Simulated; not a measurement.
# Phonons of Cs with PBEsol and PBE

Cs in the cubic space group Im3̄m. Each set was computed at the lattice constants that its functional gives at zero pressure. Both runs share their settings: phonons by linear response on a 4 × 4 × 4 mesh of wavevectors (a plane-wave cutoff of 420 eV and 12 × 12 × 12 k-points).

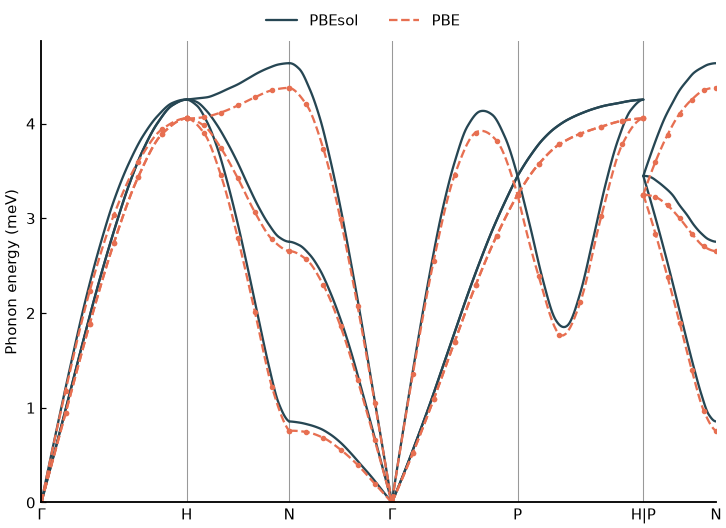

| functional | lattice constants | highest frequency on the path |
| --- | --- | --- |
| PBEsol | a = 6.010 Å | 4.6 meV |
| PBE | a = 6.159 Å | 4.4 meV |

PBEsol has the smaller cell and the higher top frequency, PBE the larger cell and the lower: 7.6 % more volume goes with a top frequency 5.6 % lower. At H the lowest branch lies at 4.3 meV (PBEsol) and 4.1 meV (PBE).

Wall times of the underlying runs (Cs, 1 atom, k-mesh 12×12×12, cutoff 420 eV, q-mesh 4×4×4), on shared hosts:

| run | level | dense mesh | hardware | wall time |
| --- | --- | --- | --- | --- |
| DFPT phonons | PBEsol | – | 4 threads of Intel Xeon Platinum 8488C (Sapphire Rapids) | 2.2 min |
| DFPT phonons and electron-phonon coupling | PBE | 24×24×24 | 1 × NVIDIA GB200 (shared by up to 2 runs) with 16 threads of Arm Neoverse V2 | 62 s |
